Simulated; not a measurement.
# Relaxation around a Ba vacancy in BaO

A Ba vacancy in BaO, a crystal with space group Fm3̄m: neutral, in a supercell of 23 atoms. The atoms were relaxed with r²SCAN.

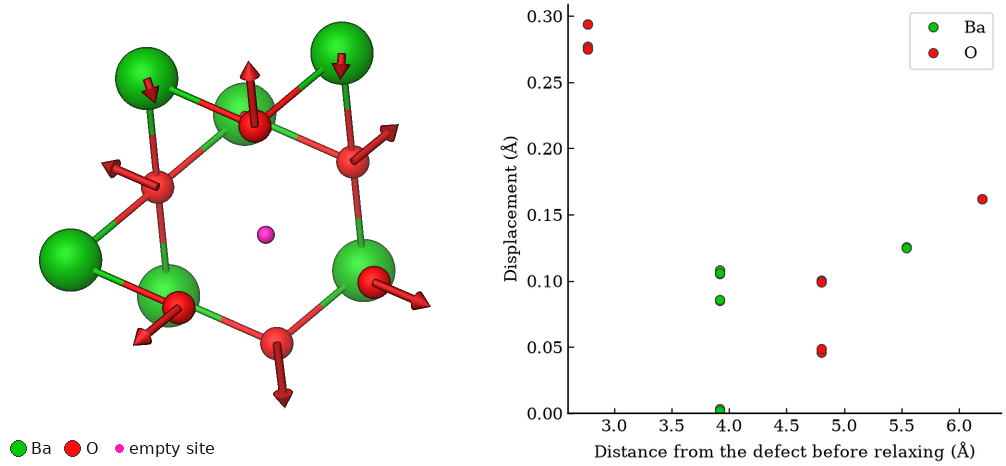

Left: the surroundings of the defect before relaxing, with arrows 5 times as long as the displacements. Right: how far each atom moves.

The nearest neighbours of the empty site are six O. Their distance from it grows from 2.77 to 3.05 Å on average. The largest displacement is 0.29 Å; beyond 3.9 Å, half the shortest distance between a defect and its periodic image, no atom moves by more than 0.17 Å.

The run (relaxation of atoms, r2SCAN, Ba11O12, 23 atoms, k-mesh 1×1×1, cutoff 500 eV) took 60 s on 4 threads of Arm Neoverse V1, shared host.
